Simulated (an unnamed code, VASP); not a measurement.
# SiC: VASP beside the unnamed code

One calculation is typed for both programs; each brings its own data sets and cutoff. How far apart do they land?

Program: the unnamed code. Level of theory: plane waves, with VASP 6.6.1 beside it; single point at r2SCAN. Results are calculated unless marked as measured.

## Step 1: The starting structure

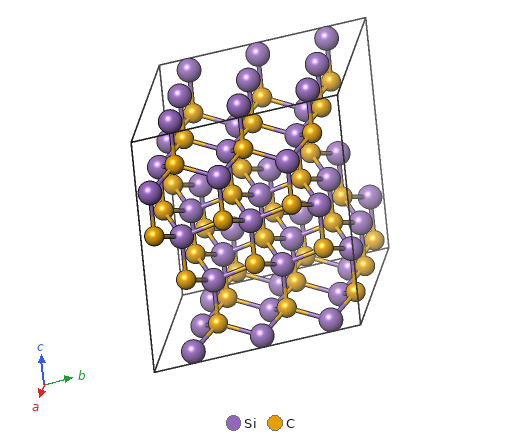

The starting structure, seen slightly off an axis (silicon purple, carbon orange). Some periodic images of atoms are drawn too.

The cell holds 72 atoms: 36 Si and 36 C. Cell: a = 9.227 Å, b = 9.227 Å, c = 10.071 Å, α = 90.0°, β = 90.0°, γ = 120.0°. It derives from SiC, repeated 3×3×1. Nearest the centre at fractional (0.000, 0.000, 0.188): Si1 at 0.00 Å, C57 at 1.88 Å, C55 at 1.88 Å, C63 at 1.88 Å, C37 at 1.89 Å, Si2 at 3.08 Å, Si3 at 3.08 Å, Si4 at 3.08 Å.

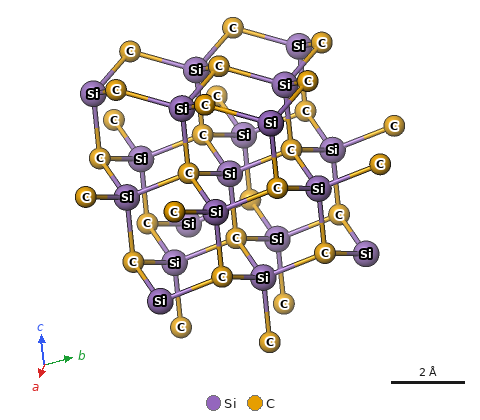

The atoms within 5 Å of the centre.

## Step 2: VASP: single point, r2SCAN

A single point gives forces, pressure and levels at one fixed geometry, so differences don't come from the geometry; what else differs is listed under the comparison.

Lines of VASP's logs that name or quote its potential files are left out.

Contents of INCAR:

```
SYSTEM = SiC
PREC = Accurate
ENCUT = 400
EDIFF = 1E-05
NELM = 100
ISMEAR = 0
SIGMA = 0.05
LREAL = Auto
ALGO = Normal
METAGGA = R2SCAN
LASPH = .TRUE.
NBANDS = 200
LWAVE = .FALSE.
LCHARG = .FALSE.
NCORE = 8
ICORELEVEL = 1
```

Contents of POSCAR:

```
SiC
1.0
    9.2270824491      0.0000000000      0.0000000000
   -4.6135412244      7.9908878037      0.0000000000
    0.0000000000      0.0000000000     10.0706464800
Si Si C
1 35 36
Direct
    0.0000000000      0.0000000000      0.1878943800
    0.0000000000      0.3333333333      0.1878943800
    0.0000000000      0.6666666667      0.1878943800
    0.3333333333      0.0000000000      0.1878943800
    0.3333333333      0.3333333333      0.1878943800
    0.3333333333      0.6666666667      0.1878943800
    0.6666666667      0.0000000000      0.1878943800
    0.6666666667      0.3333333333      0.1878943800
    0.6666666667      0.6666666667      0.1878943800
    0.0000000000      0.0000000000      0.6878943800
    0.0000000000      0.3333333333      0.6878943800
    0.0000000000      0.6666666667      0.6878943800
    0.3333333333      0.0000000000      0.6878943800
    0.3333333333      0.3333333333      0.6878943800
    0.3333333333      0.6666666667      0.6878943800
    0.6666666667      0.0000000000      0.6878943800
    0.6666666667      0.3333333333      0.6878943800
    0.6666666667      0.6666666667      0.6878943800
    0.1111111111      0.2222222222      0.4378419800
    0.1111111111      0.5555555556      0.4378419800
    0.1111111111      0.8888888889      0.4378419800
    0.4444444444      0.2222222222      0.4378419800
    0.4444444444      0.5555555556      0.4378419800
    0.4444444444      0.8888888889      0.4378419800
    0.7777777778      0.2222222222      0.4378419800
    0.7777777778      0.5555555556      0.4378419800
    0.7777777778      0.8888888889      0.4378419800
    0.2222222222      0.1111111111      0.9378419800
    0.2222222222      0.4444444444      0.9378419800
    0.2222222222      0.7777777778      0.9378419800
    0.5555555556      0.1111111111      0.9378419800
    0.5555555556      0.4444444444      0.9378419800
    0.5555555556      0.7777777778      0.9378419800
    0.8888888889      0.1111111111      0.9378419800
    0.8888888889      0.4444444444      0.9378419800
    0.8888888889      0.7777777778      0.9378419800
    0.0000000000      0.0000000000      0.0004600500
    0.0000000000      0.3333333333      0.0004600500
    0.0000000000      0.6666666667      0.0004600500
    0.3333333333      0.0000000000      0.0004600500
    0.3333333333      0.3333333333      0.0004600500
    0.3333333333      0.6666666667      0.0004600500
    0.6666666667      0.0000000000      0.0004600500
    0.6666666667      0.3333333333      0.0004600500
    0.6666666667      0.6666666667      0.0004600500
    0.0000000000      0.0000000000      0.5004600500
    0.0000000000      0.3333333333      0.5004600500
    0.0000000000      0.6666666667      0.5004600500
    0.3333333333      0.0000000000      0.5004600500
    0.3333333333      0.3333333333      0.5004600500
    0.3333333333      0.6666666667      0.5004600500
    0.6666666667      0.0000000000      0.5004600500
    0.6666666667      0.3333333333      0.5004600500
    0.6666666667      0.6666666667      0.5004600500
    0.1111111111      0.2222222222      0.2498025900
    0.1111111111      0.5555555556      0.2498025900
    0.1111111111      0.8888888889      0.2498025900
    0.4444444444      0.2222222222      0.2498025900
    0.4444444444      0.5555555556      0.2498025900
    0.4444444444      0.8888888889      0.2498025900
    0.7777777778      0.2222222222      0.2498025900
    0.7777777778      0.5555555556      0.2498025900
    0.7777777778      0.8888888889      0.2498025900
    0.2222222222      0.1111111111      0.7498025900
    0.2222222222      0.4444444444      0.7498025900
    0.2222222222      0.7777777778      0.7498025900
    0.5555555556      0.1111111111      0.7498025900
    0.5555555556      0.4444444444      0.7498025900
    0.5555555556      0.7777777778      0.7498025900
    0.8888888889      0.1111111111      0.7498025900
    0.8888888889      0.4444444444      0.7498025900
    0.8888888889      0.7777777778      0.7498025900
```

Contents of KPOINTS:

```
Automatic mesh
0
Gamma
2 2 2
0 0 0
```

Potentials, in the order of the species: Si, Si and C (PBE family, release 64).

On the command line:

```sh
> mpirun -np 8 vasp_std
```

Numbers of over 12 decimals in the logs are rounded to 6 here.

The log of the run:

```text
[banner, memory and clock lines left out]
running    8 mpi-ranks, on    1 nodes
[...]
|                                                                             |
|           W    W    AA    RRRRR   N    N  II  N    N   GGGG   !!!           |
|           W    W   A  A   R    R  NN   N  II  NN   N  G    G  !!!           |
|           W    W  A    A  R    R  N N  N  II  N N  N  G       !!!           |
|           W WW W  AAAAAA  RRRRR   N  N N  II  N  N N  G  GGG   !            |
|           WW  WW  A    A  R   R   N   NN  II  N   NN  G    G                |
|           W    W  A    A  R    R  N    N  II  N    N   GGGG   !!!           |
|                                                                             |
|     For optimal performance we recommend to set                             |
|       NCORE = 2 up to number-of-cores-per-socket                            |
|     NCORE specifies how many cores store one orbital (NPAR=cpu/NCORE).      |
|     This setting can greatly improve the performance of VASP for DFT.       |
[...]
|               ----> ADVICE to this user running VASP <----                  |
|                                                                             |
|     You enforced a specific xc type in the INCAR file but a different       |
|     [... a line on the potential file left out ...]
|     I HOPE YOU KNOW WHAT YOU ARE DOING!                                     |
|                                                                             |

 LDA part: xc-table for (None), standard interpolation
 POSCAR, INCAR and KPOINTS ok, starting setup
[...]
entering main loop
       N       E                     dE             d eps       ncg     rms          rms(c)
DAV:   1     0.554475398858E+03    0.55448E+03   -0.11536E+05  1600   0.109E+03
DAV:   2    -0.718807413898E+03   -0.12733E+04   -0.11986E+04  1968   0.220E+02
DAV:   3    -0.802093591945E+03   -0.83286E+02   -0.82493E+02  1968   0.536E+01
DAV:   4    -0.803719937445E+03   -0.16263E+01   -0.16202E+01  1968   0.816E+00
[...]
DAV:  10    -0.695915425811E+03   -0.16784E-02   -0.38649E-03  1920   0.122E-01    0.162E-01
DAV:  11    -0.695915596456E+03   -0.17064E-03   -0.62745E-04  1832   0.575E-02    0.319E-02
DAV:  12    -0.695915603782E+03   -0.73267E-05   -0.41949E-05  1832   0.139E-02
   1 F= -.69591560E+03 E0= -.69591560E+03  d E =-.209816E-13
```

OUTCAR, selected parts (step 2):

```text
  Total       -3.1880935     -3.1880935     -3.6412154     -0.0000000      0.0000000      0.0000000
  in kB       -6.8789926     -6.8789926     -7.8567000     -0.0000000      0.0000000      0.0000000
  external PRESSURE =      -7.2048951 kB  Pullay stress =       0.0000000 kB

 POSITION                                       TOTAL-FORCE (eV/Angst)
 -----------------------------------------------------------------------------------
      0.00000      0.00000      1.89222         0.000000      0.000000      0.001501
     -1.53785      2.66363      1.89222        -0.000003      0.000009      0.001524
     -3.07569      5.32726      1.89222         0.000007     -0.000007      0.001524
      3.07569      0.00000      1.89222         0.000009     -0.000002      0.001524
      1.53785      2.66363      1.89222         0.000003      0.000009      0.001524
     -0.00000      5.32726      1.89222         0.000000      0.000000      0.001547
      6.15139      0.00000      1.89222        -0.000009     -0.000002      0.001524
      4.61354      2.66363      1.89222         0.000000      0.000000      0.001510
      3.07569      5.32726      1.89222        -0.000007     -0.000007      0.001524
      0.00000      0.00000      6.92754         0.000000      0.000000      0.001512
     -1.53785      2.66363      6.92754         0.000005      0.000012      0.001524
     -3.07569      5.32726      6.92754         0.000013     -0.000001      0.001524
      3.07569      0.00000      6.92754         0.000008     -0.000011      0.001524
      1.53785      2.66363      6.92754        -0.000005      0.000012      0.001524
[...]
-----------------------------------------------------------------------------------
    total drift:                               -0.000003     -0.000005      0.000938

  FREE ENERGIE OF THE ION-ELECTRON SYSTEM (eV)
  ---------------------------------------------------
  free  energy   TOTEN  =      -695.9156037824 eV

  energy  without entropy=     -695.9156037824  energy(sigma->0) =     -695.91560378

[... 2 further parts left out ...]
[key lines of the parts left out:]
E-fermi :   8.3525
```

The run ends at a pressure of -0.72 GPa, with forces up to 0.0057 eV/Å.

(Continued in part 2 of 2.)

[Lines on the potential files, build, host, timing and source positions are cut from VASP's logs without a mark.]

[Logs are printed without paths, hosts, clocks, repeated set-up lines and the standing remarks that a program may print on its own settings, such as how far it seeks lower states.]

[Hosts, paths, dates, database ids (printed as entryN), source tags and the programs' standing remarks are cut or masked in the printed files.]
